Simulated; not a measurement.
## Single-point calculation of CoO

CoO (4 atoms in the cell), computed with DFT PBE+U, scalar-relativistic, plane waves, PAW, PAW set soft_1, Ueff = 3.32 eV on Co d, spin-polarised.

The structure derives from a Materials Project entry. Figures and captions count atoms from 1; the log counts them from 0 in places.

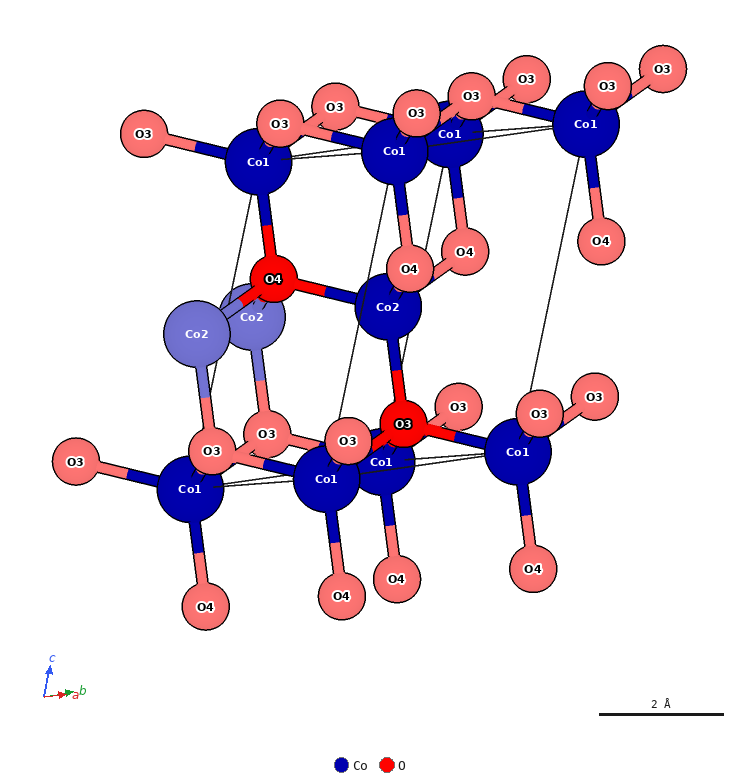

Figure 1. The structure as given in the input (ball-and-stick view of the reduced cell, seen at an oblique angle; neighbours outside the cell are drawn fainter; atoms are numbered from 1 in the order of the input). Near neighbours in the crystal (not all of them lie inside the picture): Co has 4 O at 1.91 to 1.96 Å; O has 4 Co at 1.91 to 1.96 Å.

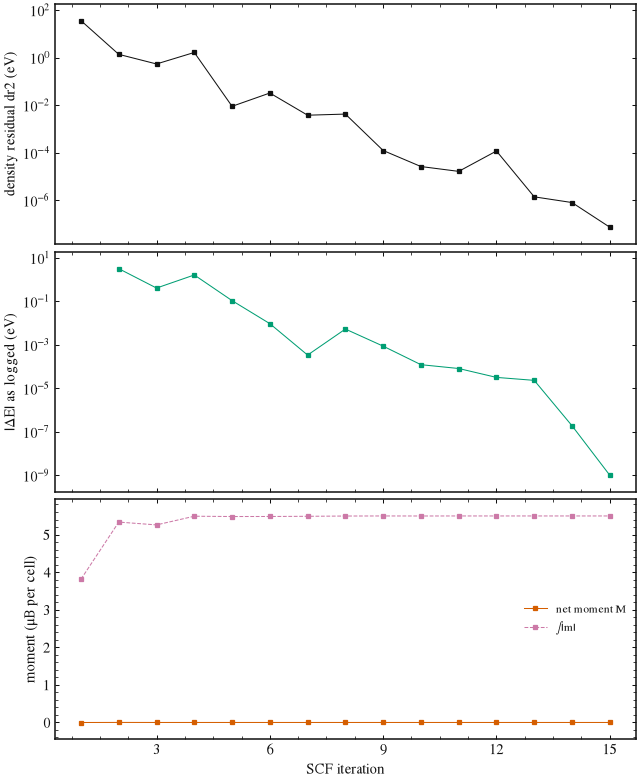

Figure 2. Convergence of the self-consistent field: density residual dr2, size of the energy change and magnetic moment against the SCF iteration. The residual falls unevenly and jumps up by a factor of two or more 3 times on the way down. The net moment stays at 0.0 μB per cell.

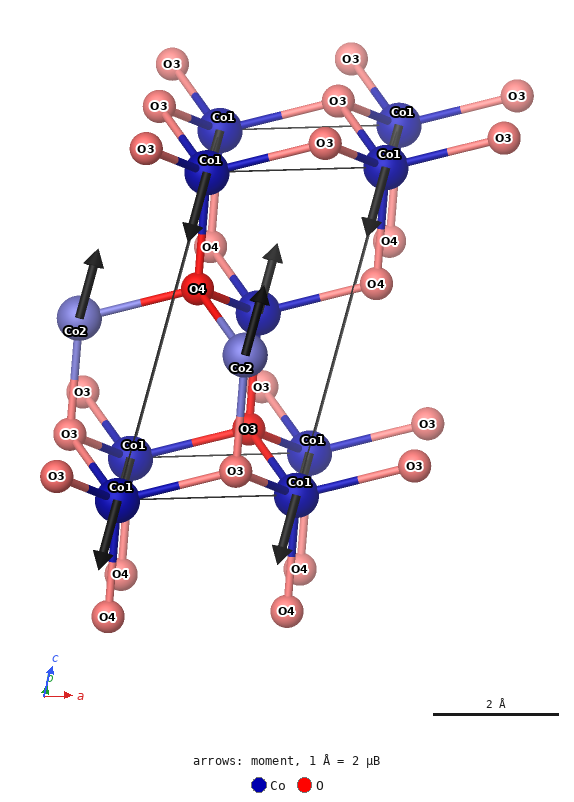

Figure 3. Magnetic moments of the sites as black arrows (ball-and-stick view of the reduced cell, seen at an oblique angle; neighbours outside the cell are drawn fainter; atoms are numbered from 1 in the order of the input); small moments hardly show. The run is collinear, so the axis drawn is arbitrary. Site moments: Co2 (2.33 μB); Co1 (−2.33 μB); O3 (−0.09 μB); O4 (0.09 μB). They are counted near the atoms and needn't add up to the moment of the cell.

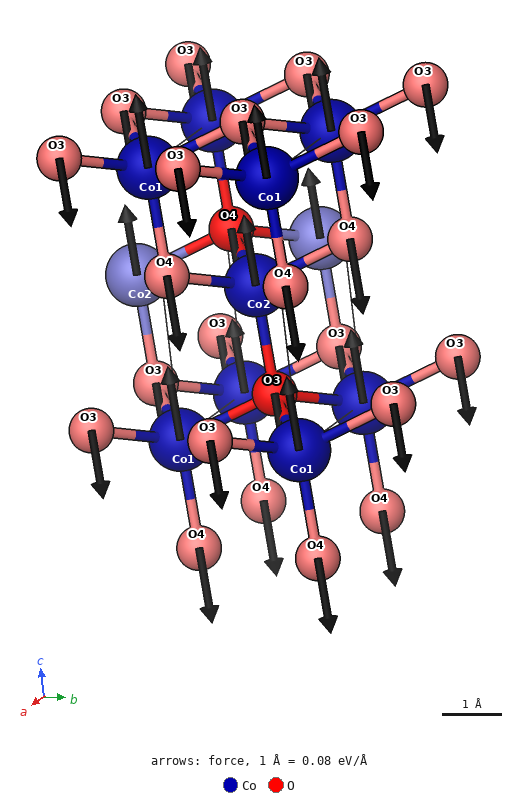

Figure 4. Forces on the atoms as black arrows (ball-and-stick view of the reduced cell, seen slightly off an axis; neighbours outside the cell are drawn fainter; atoms are numbered from 1 in the order of the input). The largest act on O4 (0.11 eV/Å); Co1, Co2 (0.10 eV/Å); O3 (0.10 eV/Å). The geometry is not a stationary point of this energy.

The input that produced these results follows, with the program's output.

## Input file
```yaml
crystal:
  lattice:
    - [1.6022198417, 0.9250420569, 5.1329417806]
    - [-1.6022198417, 0.9250420569, 5.1329417806]
    - [0.0, -1.8500841138, 5.1329417806]
  atoms:
    - { symbol: Co, position: [0.99948773, 0.99948773, 0.99948773], spin: -3.0 }
    - { symbol: Co, position: [0.49949059, 0.49949059, 0.49949059], spin: 3.0 }
    - { symbol: O, position: [0.37549553, 0.37549553, 0.37549553] }
    - { symbol: O, position: [0.8755255, 0.8755255, 0.8755255] }
basis:
  ecutwfc: 520.0
kpoints:
  mp_grid: { grid: [6, 6, 6] }
hamiltonian:
  xc: pbe
  pseudopotentials: { kind: paw, paw: { folder: soft_1 } }
  hubbard: { sites: [{ species: Co, l: d, u_eff: 3.32 }] }
scf:
  occupations: { method: gaussian, width: 0.1 }
  lower_state_search: "off"
output:
  forces: true
  stress: true
  eigenvalues: true
  populations: true
magnetization:
  spin_polarized: true
```

Command:
```bash
dft run input.yaml --threads 2 --pin off --max-ram 4096MiB --backend cpu --events-out ev --progress --plain --runs-dir out
```

## Output
```
basis.fft_grid_basis auto: the FFT boxes are laid along the combinations [[1, 0, -1], [0, 1, -1], [0, 0, 1]] of the cell's own vectors, 3.204, 3.204 and 5.456 Å long. The dense box has 24×24×45 points. Along the cell's own vectors, as sized, it would have 45×45×45, 3.52 times as many. Of the 6 symmetry operations that the crystal satisfies within crystal.symmetry.tolerance (time reversal apart; of a slab, those that keep its plane) the dense box along the cell's own vectors carries 6, and the one as laid loses 4 of those. basis.fft_grid_basis: typed keeps the cell's own vectors: state it where this run's energies or levels are differenced outside the engine with another run's, or held beside a run that keeps those vectors.
Co: projections on atomic orbitals take those of the free atom [Ne] 3s2 3p6 3d7 4s2, of charge +0.00 (hamiltonian.pseudopotentials.projection_atoms); the dataset's partial waves leave at most 1.3e-6 of an orbital's norm unspanned inside its sphere
O: projections on atomic orbitals take those of the free atom [He] 2s2 2p4, of charge +0.00 (hamiltonian.pseudopotentials.projection_atoms); the dataset's partial waves leave at most 1.9e-8 of an orbital's norm unspanned inside its sphere
Engine: dft, aarch64-unknown-linux-gnu
Pseudopotentials: kind: paw
Pseudopotential: Co, paw, valence charge 17, recommended cutoff 420 eV (normal), [file]
Pseudopotential: O, paw, valence charge 6, recommended cutoff 420 eV (normal), [file]
Functional definition: PBE
  parameter kappa = 0.804
  parameter beta = 0.06672455060314922
  exchange = pbe_x(kappa = kappa, mu = beta*pi^2/3)
  correlation = pbe_c(beta = beta)
Crystal: 4 atoms, lattice volume = 45.646 Å³
Basis set: ecut = 520 eV, 1213 PW (Γ), FFT grids on a1−a3, a2−a3, a3, exchange–correlation on 48×48×90 points (8 copies of the dense FFT grid, shifted against one another)
Bands: 32, of which v1, the nominal top of the filled ones, is band 23 counted from 1 (22 counted from 0)
Symmetry: 6 space group operations
Space group: R3m (ITA 160), of the structure as read, at distance tolerance 3.6e-5 Å
Magnetic group: BNS 160.65 (UNI 1295), of the structure as read, at distance tolerance 3.6e-5 Å
k-points: 32 of 216 (time reversal used)
Non-local potential: Co, projectors of the file, l = 0: 3, l = 1: 2, l = 2: 3, l = 3: 1
Non-local potential: O, projectors of the file, l = 0: 2, l = 1: 2, l = 2: 1
PAW form: soft (Blöchl's): semilocal exchange-correlation on the pseudo side does not see the compensation charge
PAW one-centre angular grid: Co, 590 points (default); XC on 64 Gauss nodes
PAW one-centre angular grid: O, 110 points (default); XC on 64 Gauss nodes
Initial density: superposition of atomic densities (chi_scale 0.1, normalization cell, long waves kept (reshape's long-wave potential 0.00 eV rms))
Starting moments: Σ|m| = 6 μB on 2 of 4 sites
Starting magnetic order: compensated ferrimagnet; no operation exchanges its spin sublattices
Initial wavefunctions: pseudopotential atomic-orbital guess
Functional: x = pbe(κ = 0.804, μ = 0.2195149727645171), c = pbe(β = 0.06672455060314922)
SCF iter   1: F=—  HF=-11384.215964 eV  |F-HF|=—  |Δ(HF+E_count)|=         —  Δρ=1.90e-1 (↑1.90e-1 ↓1.90e-1)  dr2=3.63e1  dr2_m=4.33e0  M=-0.001 μB ∫|m|=3.813 μB  β_m=0.30  ethr=3.10e-3  ⟨swp⟩=5.1  Hψ=7517  notcnv=0  defer=37
preconditioner: auto → Kerker (q_TF=auto, 2.732 Å⁻¹)  [metal: Δε(μ)=0.030 eV  Ē_g=12.864 eV  σ=0.100 eV  W_gap=0.17  n_scr=16 (ndim 8)  ℏωp=30.1 eV  f_vac=0.000  D(μ)=3.15/eV (n_scr^D=28)]
spin=Collinear: Kerker preconditioning applied to the charge; magnetization (m = ρ↑ − ρ↓) channel mixes plain (no charge-response kernel on spin).
SCF iter   2: F=—  HF=-11381.001272 eV  |F-HF|=—  |Δ(HF+E_count)|=    3.21e0  Δρ=4.57e-2 (↑4.57e-2 ↓4.56e-2)  dr2=1.39e0  dr2_m=4.01e-1  M=0.001 μB ∫|m|=5.332 μB  β_m=0.30  ethr=3.10e-3  ⟨swp⟩=3.4  Hψ=4806  notcnv=0  defer=216
Mixer restart at iter 2: flushing history
preconditioner: auto → none  [insulator: Δε(μ)=0.118 eV  Ē_g=12.689 eV  σ=0.100 eV  W_gap=0.58  n_scr=16 (ndim 8)  ℏωp=30.1 eV  f_vac=0.000  D(μ)=2.16/eV (n_scr^D=22)  ε∞_Penn≈6.6]
spin-set hold released at iteration 2 (the charge has settled, or the pull on large starting moments outlasts its swing): the magnetisation degrees of freedom join the quasi-Newton model from the next iteration; the mixer history was flushed
SCF iter   3: F=—  HF=-11381.414549 eV  |F-HF|=—  |Δ(HF+E_count)|=   4.13e-1  Δρ=3.65e-2 (↑3.63e-2 ↓3.65e-2)  dr2=5.48e-1  dr2_m=3.39e-1  M=-0.000 μB ∫|m|=5.257 μB  β_m=0.58  ethr=3.02e-3  ⟨swp⟩=3.3  Hψ=3878  notcnv=0  defer=238
SCF iter   4: F=—  HF=-11383.060187 eV  |F-HF|=—  |Δ(HF+E_count)|=    1.65e0  Δρ=3.75e-2 (↑3.72e-2 ↓3.75e-2)  dr2=1.67e0  dr2_m=5.02e-2  M=0.000 μB ∫|m|=5.488 μB  β_m=0.58  ethr=1.19e-3  ⟨swp⟩=3.1  Hψ=3417  notcnv=0  defer=228
SCF iter   5: F=—  HF=-11383.169568 eV  |F-HF|=—  |Δ(HF+E_count)|=   1.09e-1  Δρ=9.91e-3 (↑9.91e-3 ↓9.33e-3)  dr2=9.07e-3  dr2_m=3.50e-2  M=0.000 μB ∫|m|=5.480 μB  β_m=0.61  ethr=1.19e-3  ⟨swp⟩=3.5  Hψ=4433  notcnv=0  defer=230
SCF iter   6: F=—  HF=-11383.160024 eV  |F-HF|=—  |Δ(HF+E_count)|=   9.54e-3  Δρ=6.82e-3 (↑6.20e-3 ↓6.82e-3)  dr2=3.29e-2  dr2_m=4.37e-3  M=-0.000 μB ∫|m|=5.481 μB  β_m=0.60  ethr=1.97e-5  ⟨swp⟩=2.1  Hψ=4386  notcnv=0  defer=230
SCF iter   7: F=—  HF=-11383.160368 eV  |F-HF|=—  |Δ(HF+E_count)|=   3.43e-4  Δρ=2.87e-3 (↑2.87e-3 ↓1.70e-3)  dr2=3.84e-3  dr2_m=1.06e-3  M=0.000 μB ∫|m|=5.486 μB  β_m=0.61  ethr=1.97e-5  ⟨swp⟩=2.0  Hψ=3604  notcnv=0  defer=230
SCF iter   8: F=—  HF=-11383.165753 eV  |F-HF|=—  |Δ(HF+E_count)|=   5.39e-3  Δρ=1.95e-3 (↑1.49e-3 ↓1.95e-3)  dr2=4.28e-3  dr2_m=1.09e-4  M=-0.000 μB ∫|m|=5.493 μB  β_m=0.47  ethr=8.35e-6  ⟨swp⟩=2.4  Hψ=3339  notcnv=0  defer=230
SCF iter   9: F=—  HF=-11383.164870 eV  |F-HF|=—  |Δ(HF+E_count)|=   8.82e-4  Δρ=4.59e-4 (↑4.59e-4 ↓4.10e-4)  dr2=1.26e-4  dr2_m=3.42e-5  M=0.000 μB ∫|m|=5.495 μB  β_m=0.62  ethr=8.35e-6  ⟨swp⟩=2.2  Hψ=2907  notcnv=0  defer=230
SCF iter  10: F=—  HF=-11383.164994 eV  |F-HF|=—  |Δ(HF+E_count)|=   1.24e-4  Δρ=2.59e-4 (↑2.56e-4 ↓2.59e-4)  dr2=2.67e-5  dr2_m=1.51e-5  M=0.000 μB ∫|m|=5.494 μB  β_m=0.81  ethr=2.75e-7  ⟨swp⟩=2.1  Hψ=3021  notcnv=0  defer=230
SCF iter  11: F=—  HF=-11383.165077 eV  |F-HF|=—  |Δ(HF+E_count)|=   8.28e-5  Δρ=1.37e-4 (↑1.08e-4 ↓1.37e-4)  dr2=1.67e-5  dr2_m=1.76e-6  M=-0.000 μB ∫|m|=5.495 μB  β_m=0.90  ethr=5.80e-8  ⟨swp⟩=2.0  Hψ=3290  notcnv=0  defer=230
SCF iter  12: F=—  HF=-11383.165110 eV  |F-HF|=—  |Δ(HF+E_count)|=   3.23e-5  Δρ=2.75e-4 (↑2.75e-4 ↓2.42e-4)  dr2=1.20e-4  dr2_m=5.69e-7  M=0.000 μB ∫|m|=5.495 μB  β_m=0.62  ethr=3.63e-8  ⟨swp⟩=2.1  Hψ=2826  notcnv=0  defer=230  recentre
SCF iter  13: F=—  HF=-11383.165086 eV  |F-HF|=—  |Δ(HF+E_count)|=   2.36e-5  Δρ=4.12e-5 (↑3.36e-5 ↓4.12e-5)  dr2=1.42e-6  dr2_m=2.30e-7  M=0.000 μB ∫|m|=5.495 μB  β_m=0.59  ethr=3.63e-8  ⟨swp⟩=2.0  Hψ=2778  notcnv=0  defer=230
SCF iter  14: F=—  HF=-11383.165086 eV  |F-HF|=—  |Δ(HF+E_count)|=   1.94e-7  Δρ=3.15e-5 (↑2.88e-5 ↓3.15e-5)  dr2=8.17e-7  dr2_m=1.11e-7  M=0.000 μB ∫|m|=5.495 μB  β_m=0.55  ethr=3.09e-9  ⟨swp⟩=2.0  Hψ=2778  notcnv=0  defer=230
SCF iter  15: F=-11383.165086 eV  HF=-11383.165086 eV  |F-HF|=2.81e-8  |Δ(HF+E_count)|=   1.03e-9  Δρ=1.26e-5 (↑1.20e-5 ↓1.26e-5)  dr2=7.51e-8  dr2_m=3.65e-8  M=0.000 μB ∫|m|=5.495 μB  ethr=2.17e-10  ⟨swp⟩=8.6  Hψ=9883  notcnv=0
SCF 1 converged in 15 iterations: F = -11383.165086 eV  dr2 = 7.51e-8
  greatest PAW one-centre occupation: 1.003 electrons in one spin orbital (limit 2), on the Co atom at site 0 (counted from 0), in its partial waves of l = 1
SCF converged after 15 iterations
Magnetization: 0.0000 μB (23.0000 up, 23.0000 down)
Absolute magnetization: 5.4886 μB (∫|ρ↑−ρ↓|, with the PAW one-centre terms)
Spin contamination: 2.8712 ħ² per cell (⟨S²⟩ above its minimum at these occupations)
Per-site moments (μB) at R_I (Å): [(-2.3302166576956957, 0.7874100006093925), (2.330578803761841, 0.7876185372767301), (-0.09088362326637542, 0.7876185372767301), (0.09083561281226972, 0.7874100006093925)]
Free energy (F): -11383.165086 eV
Harris-Foulkes:  -11383.165086 eV  (|F-HF|=2.81e-8)
Internal energy: -11383.165086 eV  (E = F + TS)
E sigma→0 (E₀):  -11383.165086 eV
Fermi energy:    11.030203 eV
--- Per-component energies (eV) ---
  E_band       = -754.909101
  E_kinetic    = 910.979887
  E_local      = -7381.029656  (includes V_loc(G=0)·N_el)
  E_nonlocal   = 987.513851
  E_hartree    = 3182.989957
  E_xc         = -321.703553
  E_vxc        = -412.042145  (∫ρ·V_xc dr)
  E_hubbard    = 1.409670  (on-site DFT+U / exact-exchange correction)
  E_vhub       = -21.537720  (the Hubbard potential's part of the band-sum identity)
  E_paw        = -3475.915661  (= ΣΔE_a)
  E_vpaw       = -1204.786289  (= ΣTr[D̂ρ^β])
  E_aug_tail   = 0.000248  (compensation charges beyond the density's cutoff)
  E_ewald      = -5287.409829
  E_smearing   = -0.000000  (= −TS)
  E_closure    = -0.000000  (closes the sum)
  Σ components = -11383.165086   (vs F -11383.165086, Δ=0.00e0)
--- Forces (eV/Å), atoms counted from 1 ---
  atom   1  Co     0.00000000    -0.00000000     0.10459579
  atom   2  Co    -0.00000000    -0.00000000     0.10027742
  atom   3  O      0.00000000     0.00000000    -0.09763102
  atom   4  O      0.00000000     0.00000000    -0.10715469
  max |Σ_I F_I| component: 8.75e-5 eV/Å
--- Stress (GPa, compression-positive) ---
       10.054398       0.000000       0.000000
        0.000000      10.054398      -0.000000
       -0.000000      -0.000000      11.819292
  P = ⅓ Tr σ = 10.6427 GPa (106.427 kbar)
--- Band table (eV; the first three rows and the last of 64) ---
  k-point 0 ↑: bands = ["-85.6248", "-82.5609", "-49.0012", "-48.8497", "-48.8497", "-45.9718", "-45.8751", "-45.8751", "-8.4005", "-7.6942", "4.3643", "4.3653", "4.3653", "4.9510", "6.2602", "6.2602", "7.6908", "7.6908", "8.8963", "8.8963", "9.0239", "10.2975", "10.2975", "11.5206", "13.9525", "14.4663", "14.4663", "17.0409", "18.8911", "24.7043", "24.7043", "25.4177"]
  k-point 1 ↑: bands = ["-85.6245", "-82.5606", "-49.0008", "-48.8534", "-48.8506", "-45.9714", "-45.8795", "-45.8762", "-8.2578", "-7.6403", "4.2324", "4.5055", "4.5883", "5.0158", "5.9074", "6.2821", "7.4798", "7.6933", "8.5288", "8.8485", "9.2331", "9.6743", "10.1347", "12.6720", "13.7496", "14.1573", "14.2999", "18.0252", "18.9515", "22.9382", "23.8186", "24.8289"]
  k-point 2 ↑: bands = ["-85.6241", "-82.5600", "-49.0000", "-48.8608", "-48.8525", "-45.9705", "-45.8884", "-45.8784", "-7.9460", "-7.5484", "4.1283", "4.7934", "4.8241", "5.0662", "5.6742", "6.3723", "6.9733", "7.6480", "8.0037", "8.7348", "8.8017", "9.7385", "9.7849", "12.9953", "13.4508", "13.9382", "15.1393", "18.6742", "19.8341", "21.4349", "21.8657", "24.0590"]
  k-point 31 ↓: bands = ["-85.6237", "-82.5618", "-49.0000", "-48.8487", "-48.8487", "-45.9728", "-45.8761", "-45.8761", "-8.1400", "-7.9659", "3.9325", "4.3849", "4.3849", "5.2627", "6.3697", "6.3697", "7.5696", "7.5696", "8.6576", "8.6576", "8.9514", "10.5332", "10.5332", "13.2127", "13.9162", "14.4499", "14.4499", "14.7366", "21.7474", "22.0488", "25.1222", "25.1222"]
Occupation matrices written to [file]
--- Löwdin populations: 4 sites ---
  site symbol       q [e]    m [muB]
     0     Co     15.8140    -2.5737
     1     Co     15.8141     2.5738
     2      O      7.0414    -0.1333
     3      O      7.0414     0.1332
  spilling = 0.006286 (of n_electrons = 46.000000)
```

## File populations.tsv
```
# site	symbol	l	j	q_up	q_dn
# orbitals = lowdin
# n_electrons = 46.000000
# spilling = 0.006286
# projection_atom_Co: [Ne] 3s2 3p6 3d7 4s2
# projection_atom_O: [He] 2s2 2p4
0	Co	0_3S	-	0.999596	0.999538
0	Co	0_4S	-	0.228648	0.246149
0	Co	1_3P	-	2.997948	2.998711
0	Co	2_3D	-	2.393952	4.949480
1	Co	0_3S	-	0.999538	0.999596
1	Co	0_4S	-	0.246174	0.228677
1	Co	1_3P	-	2.998712	2.997950
1	Co	2_3D	-	4.949546	2.393898
2	O	0_2S	-	0.901990	0.919212
2	O	1_2P	-	2.552066	2.668108
3	O	0_2S	-	0.919195	0.902005
3	O	1_2P	-	2.668077	2.552086
```

## Results in brief

```csv
quantity,value
outcome,converged
space group (tolerance 0.01 Å),R3m (160)
electrons treated,46
free energy,−11383.1651 eV
Fermi energy,11.030 eV
gap on the k-point mesh,0.99 eV
net moment of the cell,0.00 μB
integrated absolute moment,5.49 μB
pressure,10.64 GPa
largest force (length of the vector),0.107 eV/Å
hardware,"2 threads of Arm Neoverse N1, 98 GiB of memory available, shared host"
wall time,22 s (CPU time 43 s)
peak memory,0.38 GiB
```

## Notes

The electronic state found may not be the lowest one. The cell is under a pressure of 10.6 GPa at this level, so it is not at its equilibrium volume.
